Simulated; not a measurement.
# The substitutional impurity Tl_Zn in ZnO (P6_3mc) at charge +1, part 2 of 2

Wanted: the geometry of Tl_Zn at charge +1 in ZnO (P6_3mc), and the states that it brings. We take a cell of 72 host atoms with 1 Zn taken out and 1 Tl put in.

Plane-wave PAW DFT, r2SCAN; relaxation and single points of a defect supercell at fixed charge in a uniform background.

So far: The starting structure; Relaxation, r2SCAN.

### 2. Relaxation, r2SCAN (continued)

Level of this step: plane-wave PAW DFT, r2SCAN; relaxation of all atoms of a defect supercell at fixed charge in a uniform background; PAW set soft_1.

Step by step:

```tsv
step	energy less that of the first step (eV)	largest force component (eV/Å)
1	0.0000	5.0772
2	-2.2329	1.8366
3	-3.0914	0.2223
4	-3.1108	0.0530
5	-3.1105	0.0758
6	-3.1117	0.0077
```

Relaxation step 5 was tried and not accepted.

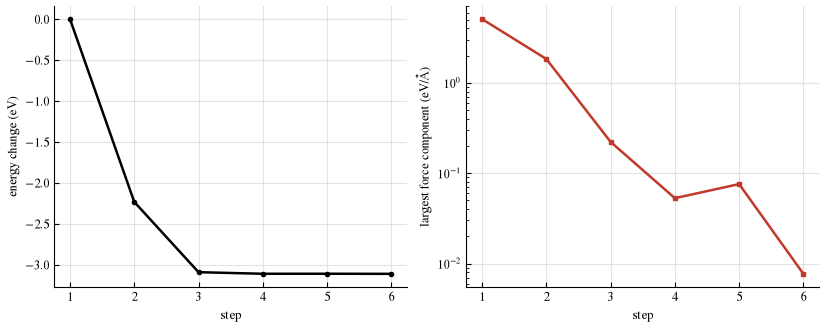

Energy and largest force along the relaxation.

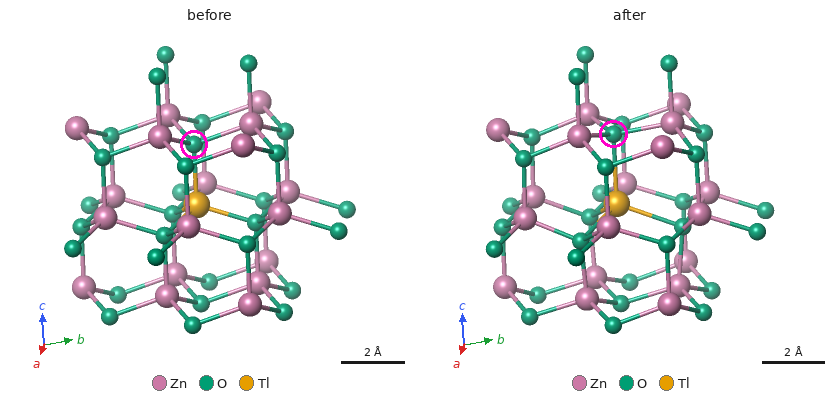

Before and after: the atoms that start within 5 Å of the centre. O40, which moves most, is ringed if it is among them.

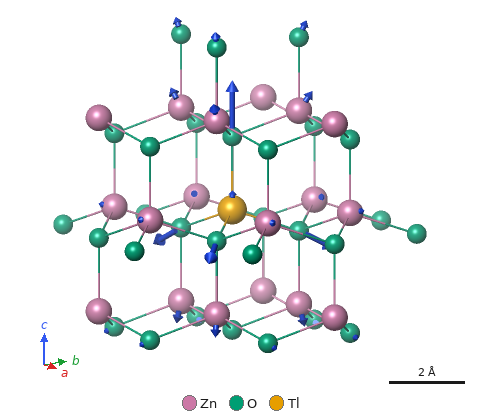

Displacements in the relaxation from the typed sites near the centre, exaggerated, the mean shift taken out; the longest in the cell stands for 0.39 Å.

The atoms that moved most (Å, from the sites as typed, ahead of the random displacement, the mean shift of all atoms taken out):

```tsv
atom	dx	dy	dz	length
O40	-0.001	0.001	0.386	0.386
O11	-0.210	-0.124	-0.125	0.274
O43	0.002	0.243	-0.123	0.273
O35	0.202	-0.117	-0.121	0.263
Zn13	-0.053	-0.031	0.083	0.103
Zn45	0.000	0.061	0.083	0.103
Zn9	-0.022	-0.014	-0.099	0.102
Zn41	0.001	0.026	-0.098	0.102
```

The largest force component ends at 0.0077 eV/Å, within the tolerance of 0.02 eV/Å. The energy fell by 3.11 eV, counted from the randomly displaced start.

Neighbours of Tl38 at the end:

```tsv
atom	distance (Å)
O11	2.258
O43	2.259
O35	2.259
O40	2.304
Zn13	3.258
Zn45	3.259
Zn37	3.262
Zn14	3.266
Zn46	3.268
Zn6	3.273
Zn70	3.274
Zn30	3.280
Zn62	3.281
O36	3.304
```

### 3. Single point on the relaxed structure

The relaxed structure is kept and the sampling changed to a 2×2×2 shifted mesh. This run also reports how far each state near the gap is spread, and the spin density at the nuclei.

The sampling is now a 2×2×2 shifted mesh.

Input file qp1_M2.point/input.yaml:

```yaml
crystal:
  checkpoint: "../qp1_M2.relax.run"
  host: checkpoint
total_charge: 1
basis:
  ecutwfc: 500
  xc_grid: 2
hamiltonian:
  xc: r2scan
  pseudopotentials: { kind: paw, paw: { folder: soft_1 } }
kpoints:
  mp_grid: { grid: [2, 2, 2], shift: [0.5, 0.5, 0.5] }
magnetization:
  spin_polarized: true
  initial_magnetization: 2
  spin_locking: { lock_magnetization: hard }
scf:
  occupations: { method: fermi_dirac, width: 0.01 }
  max_iter: 60
output:
  forces: true
  eigenvalues: true
  charged_corrections:
    epsilon: [5.3, 5.3, 5.34]
    static_epsilon: [10.07, 10.07, 10.93]
    defect_position: [0.444444, 0.555556, 0.500209]
  eigenstates: { localisation: true }
  populations: true
  efg: {}
checkpoint:
  read: "../qp1_M2.relax.run"
  write: "../qp1_M2.point.run"
  compress: false
  write_wavefunctions: false
  write_every: 100000
```

Command:

```sh
dft run input.yaml --threads 4 --pin off --max-ram 15073MiB --backend cpu --events-out ev --progress --plain --runs-dir out
```

Numbers of over 12 decimals in the logs are rounded to 6 here.

What it wrote:

```text
[...]
crystal.checkpoint: the structure is that of <dir>, a `relax` run, at its step 6: its result, under r2scan at a charge of 1 e; 72 atoms read, 0 with a starting moment; crystal.structure_sha256 for this input is
Tl: output.efg is read without spin–orbit coupling, which moves field gradients at and beside such atoms by some per cent and up to a factor of two; PAW files take it under magnetization.noncollinear and magnetization.spin_orbit
[...]
Crystal: 72 atoms, lattice volume = 850.248 Å³
Basis set: ecut = 500 eV, 21561 PW (Γ), exchange–correlation on 144×144×160 points (8 copies of the dense FFT grid, shifted against one another)
Bands: 397, of which v1, the nominal top of the filled ones, is band 324 counted from 1 (323 counted from 0)
Symmetry: 1 space group operations
[...]
k-points: 4 of 8 (time reversal used)
[...]
Stability of the state it starts from, as read at its close in the collinear treatment: not read, because the mixer in use, unlike msr1, does not test its closes by its own steps (another_mixer); its run was given moments
Starting moments: Σ|m| = 2 μB on 72 of 72 sites; this step starts from the density that it was given
[...]
SCF iter   1: F=—  HF=-148356.308295 eV  |F-HF|=—  |Δ(HF+E_count)|=         —  Δρ=1.87e-3 (↑7.61e-4 ↓1.87e-3)  dr2=1.76e-2  dr2_τ=2.76e-4  dr2_m=8.95e-3  M=2.000 μB ∫|m|=2.235 μB  β_m=1.20  ethr=2.58e-6  ⟨swp⟩=4.5  Hψ=21233  notcnv=0
[...]
spin=Collinear: Kerker preconditioning applied to the charge; magnetization (m = ρ↑ − ρ↓) channel mixes plain (no charge-response kernel on spin).
SCF iter   2: F=—  HF=-148356.312339 eV  |F-HF|=—  |Δ(HF+E_count)|=   4.04e-3  Δρ=7.40e-4 (↑6.87e-4 ↓7.40e-4)  dr2=1.03e-2  dr2_τ=5.58e-5  dr2_m=7.09e-5  M=2.000 μB ∫|m|=2.224 μB  β_m=1.20  ethr=2.58e-6  ⟨swp⟩=2.0  Hψ=6352  notcnv=0  κ⁻¹=1.0e0(r=1)
[...]
SCF iter  11: F=-148356.316712 eV  HF=-148356.316712 eV  |F-HF|=3.87e-9  |Δ(HF+E_count)|=   1.13e-7  Δρ=1.11e-6 (↑1.03e-6 ↓1.11e-6)  dr2=2.79e-8  dr2_τ=2.44e-10  dr2_m=4.23e-10  M=2.000 μB ∫|m|=2.231 μB  ethr=1.54e-11  ⟨swp⟩=3.0  Hψ=8106  notcnv=0
SCF 1 converged in 11 iterations: F = -148356.316712 eV  dr2 = 2.79e-8
[...]
this state was not tested for a lower state beside it, because the mixer in use, unlike msr1, does not test its closes by its own steps (another_mixer; see scf.mixing.algorithm and scf.lower_state_search)
SCF converged after 11 iterations
Magnetization: 2.0000 μB (325.0000 up, 323.0000 down)
Absolute magnetization: 2.2213 μB (∫|ρ↑−ρ↓|, with the PAW one-centre terms)
[...]
Per-site moments (μB) at R_I (Å): [(0.00918811, 0.808905), (0.00929643, 0.809128), (0.025345, 0.810502), [... 69 left out ...]
Free energy (F): -148356.316712 eV
[...]
Internal energy: -148356.312319 eV  (E = F + TS)
E sigma→0 (E₀):  -148356.314515 eV
Entropy (-TS):   -0.004393 eV (-0.061 meV/atom)
Fermi energy:    7.686026 (↑ 8.982588, ↓ 6.959809) eV
[...]
--- Forces (eV/Å), atoms counted from 1 ---
  atom   1  Zn     0.01686558    -0.00275785     0.00966851
  atom   2  Zn    -0.00454147     0.00203339     0.00639425
  [... 3 atoms left out ...]
  atom   6  Zn    -0.00609926    -0.03174226     0.00141789
  [... 4 atoms left out ...]
  atom  11  O      0.10155012     0.06764769     0.02578494
  [... 2 atoms left out ...]
  atom  14  Zn    -0.03657306     0.01152089     0.00638626
  [... 15 atoms left out ...]
  atom  30  Zn     0.00902857    -0.02740043     0.00911766
  [... 4 atoms left out ...]
  atom  35  O     -0.10203270     0.05595687     0.02895491
  atom  36  O     -0.01662566     0.00152306     0.01054442
  [... 1 atom left out ...]
  atom  38  Tl     0.02182427    -0.00608304    -0.02546154
  [... 1 atom left out ...]
  atom  40  O     -0.00535114    -0.00117431    -0.09684048
  [... 2 atoms left out ...]
  atom  43  O     -0.00415936    -0.12735141     0.02313877
  [... 2 atoms left out ...]
  atom  46  Zn    -0.02446343     0.03171606     0.00992492
  [... 26 atoms left out ...]
  max |Σ_I F_I| component: 2.30e-2 eV/Å
--- PAW observables at the nuclei: V_zz in 10²¹ V/m², potentials from the cell's mean, atoms counted from 1 ---
  [... 10 lines on atoms farther from the defect left out ...]
  atom   6  Zn V_zz =    -1.387527   η = 0.2095   by run symmetry: allowed
            electrostatic potential = -3946.095799 V   contact ρ = 169866.145190 e/Å³   contact ρ_s (e/Å³): all electrons -0.048243, valence -0.035640
  [... 8 lines on atoms farther from the defect left out ...]
  atom  11  O  V_zz =    +0.628473   η = 0.4602   by run symmetry: allowed
[...]
atom  14  Zn V_zz =    -1.425512   η = 0.1901   by run symmetry: allowed
[...]
atom  30  Zn V_zz =    -1.378352   η = 0.1052   by run symmetry: allowed
[...]
atom  35  O  V_zz =    +0.528840   η = 0.8237   by run symmetry: allowed
[...]
atom  36  O  V_zz =    -1.235339   η = 0.3109   by run symmetry: allowed
[...]
atom  38  Tl V_zz =    +1.755150   η = 0.2512   by run symmetry: allowed
[...]
atom  40  O  V_zz =    +0.093671   η = 0.2605   by run symmetry: allowed
[...]
atom  43  O  V_zz =    +0.623394   η = 0.4676   by run symmetry: allowed
[...]
atom  46  Zn V_zz =    -1.421122   η = 0.1973   by run symmetry: allowed
[...]
F Makov-Payne    = n/a  (the rows are of the electrons' constant alone; dft place-levels tells what screens the charge)
[...]
--- Band table (eV; the first three rows and the last of 8) ---
[...]
[... further k-points left out ...]
--- Löwdin populations: 72 sites ---
  site symbol       q [e]    m [muB]
     0     Zn     10.5068     0.0058
     1     Zn     10.5074     0.0057
  [... 3 atoms left out ...]
     5     Zn     10.4999     0.0101
  [... 4 atoms left out ...]
    10      O      7.1171     0.1363
  [... 2 atoms left out ...]
    13     Zn     10.4998     0.0104
  [... 15 atoms left out ...]
    29     Zn     10.4998     0.0103
  [... 4 atoms left out ...]
    34      O      7.1177     0.1335
    35      O      7.2791     0.0345
  [... 1 atom left out ...]
    37     Tl     12.5610     0.2788
  [... 1 atom left out ...]
    39      O      7.1273     0.1487
  [... 2 atoms left out ...]
    42      O      7.1172     0.1361
  [... 2 atoms left out ...]
    45     Zn     10.4997     0.0104
  [... 26 atoms left out ...]
  spilling = 0.008813 (of n_electrons = 648.000000)
```

Elapsed: 6.3 min, on 4 threads of Arm Neoverse V2, shared host; peak memory 8.3 GiB.

Under r2SCAN at a 2×2×2 shifted mesh the largest force component on this structure is 0.13 eV/Å, so it isn't at rest in these settings.

States next to the filling edge at the first k-point, on the run's own zero (eigenstates.tsv). The participation number counts the atoms that a state is spread over, of 72; bands count from 0.

```tsv
spin	band	energy (eV)	occupation	participation	largest share on	share
down	318	6.688	1.00	58.7	O63	0.04
down	319	6.702	1.00	52.5	O12	0.04
down	320	6.716	1.00	59.4	O44	0.03
down	321	6.753	1.00	56.4	O51	0.04
down	322	6.864	1.00	61.6	O51	0.03
down	323	6.943	0.84	62.3	O27	0.03
down	324	8.947	0.00	9.7	Tl38	0.23
down	325	9.997	0.00	63.0	Tl38	0.04
down	326	10.634	0.00	59.7	Zn29	0.03
down	327	10.804	0.00	59.5	Zn34	0.03
down	328	11.215	0.00	56.5	O55	0.03
up	319	6.647	1.00	52.3	O44	0.04
up	320	6.660	1.00	56.8	O44	0.04
up	321	6.682	1.00	58.0	O51	0.04
up	322	6.808	1.00	60.4	O51	0.03
up	323	6.882	1.00	62.4	O28	0.02
up	324	8.412	1.00	7.9	Tl38	0.26
up	325	9.918	0.00	67.6	Tl38	0.03
up	326	10.592	0.00	59.7	Zn29	0.03
up	327	10.750	0.00	58.7	Zn34	0.03
up	328	11.160	0.00	56.9	Zn66	0.03
up	329	11.520	0.00	58.2	O63	0.03
```

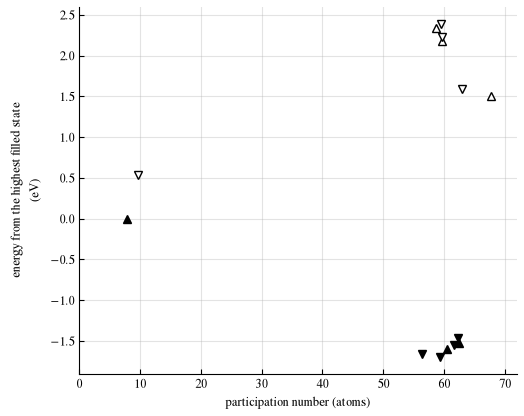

States next to the filling edge at the first k-point: energy against spread. Filled marks are occupied, open marks empty; triangles up and down are the spins.

Valence electrons by atom (Löwdin), nearest atoms first, with the excess over far atoms of the same element, which can also hold differences between inequivalent host sites (the log counts sites from 0):

```tsv
atom	distance from the centre (Å)	electrons	excess
Tl38	0.06	12.561	-
O35	2.23	7.118	-0.183
O11	2.24	7.117	-0.183
O43	2.24	7.117	-0.183
O40	2.36	7.127	-0.173
O36	3.24	7.279	-0.021
Zn6	3.27	10.500	-0.009
Zn14	3.27	10.500	-0.009
```

The largest moments in the atoms' spheres: O40 0.14, O11 0.13, O43 0.13, O35 0.13, Tl38 0.09, O51 0.03 μB.

Isotropic hyperfine couplings from the contact spin densities (Fermi contact term with core polarisation, no dipolar part), the largest:

```tsv
atom	isotope	distance from the centre (Å)	contact spin density (e/Å³)	A (MHz)
Tl38	205Tl	0.06	160	31024.1
O40	17O	2.36	1.14	-51.3
O11	17O	2.24	0.990	-44.5
O43	17O	2.24	0.989	-44.4
O35	17O	2.23	0.979	-44.0
O27	17O	4.98	0.115	-5.2
O59	17O	4.98	0.115	-5.2
O51	17O	4.98	0.113	-5.1
O39	17O	5.03	0.101	-4.5
O47	17O	5.03	0.0997	-4.5
```

From the caveats of place-levels on the r2SCAN run of this state at a 2×2×2 shifted mesh, each cut to its opening words:

- charge +1 (2 μB): it parts from the run at its places by a charge that spreads by about 3.5 Å along one vector (1.5 Å or more is wide), by its potential at epsilon [5.3, 5.3, [...]
- charge +1 (2 μB): its displacements don't fall off away from the defect: farther atoms stand 0.024 Å off the host's places
- charge +1 (2 μB): its moments are held at its close (magnetization.spin_locking), by a field of 0.726 eV a Bohr magneton, and its energy and levels are of the state that this [...]
- charge +1 (2 μB): flagged: stability check not made

### 4. Outcome

| Quantity | Value |
| --- | --- |
| charge | +1 |
| total moment | 2.00 μB, locked in the input |
| energy over the lowest state of this charge, uncorrected | 1.67 eV |
| energy gained in the first finished relaxation of this state as set up | 3.11 eV, from the randomly displaced start |
| largest displacement from the ideal sites | 0.39 Å |
| neighbours of Tl38 | O 2.26, O 2.26, O 2.26, O 2.30, Zn 3.26, Zn 3.26, Zn 3.26, Zn 3.27, Zn 3.27, Zn 3.27, Zn 3.27, Zn 3.28, Zn 3.28, O 3.30 Å |
| move of Tl38 off its site | 0.06 Å |
| states at the filling edge | filled in part |
| largest moment in an atom's sphere | 0.14 μB on O40; 2 others come within a tenth of that |

What this shows: At charge +1 the cell relaxes by 3.11 eV from its start (a figure that depends in part on that start) in its first finished relaxation; after the last one (r2SCAN) atoms stand up to 0.39 Å from the ideal sites. place-levels (r2SCAN) holds charge +1 at 0 μB (lowest) and 2 μB (1.57 eV over the lowest), and puts (+1/0) at 1.37 eV above the valence top, with a gap of 1.23 eV. Another run of this charge, with another spin or start, lies 1.67 eV lower under r2SCAN at a 2×2×2 shifted mesh, so this is not the ground state. The energy fell by 3.112 eV from the randomly displaced start; against the sites as typed, O40 ends farthest off, by 0.39 Å, once the mean shift is taken out. Under r2SCAN at a 2×2×2 shifted mesh, some levels at the filling edge are filled in part, under a smearing of 0.01 eV. Under r2SCAN the spin or a carrier reads as spread out; as far as it is, those hyperfine couplings shrink as the cell grows and aren't those of a centre alone. What this leaves open: r2SCAN makes the gap too small and tends to spread out bound carriers; spin–orbit coupling, which can matter with heavy atoms, is left out; force components of up to 0.13 eV/Å remain in a run at the final settings.

[Logs are printed without paths, hosts, clocks, repeated set-up lines and the standing remarks that a program may print on its own settings, such as how far it seeks lower states.]

[Hosts, paths, dates, database ids (printed as entryN), source tags and the programs' standing remarks are cut or masked in the printed files.]

[A defect's name tells the site on which it was built; relaxed atoms can leave that site.]

[For some hosts the program warned that the k-mesh of the response run may be too coarse for force constants and the static dielectric constant; such warnings are not shown here.]
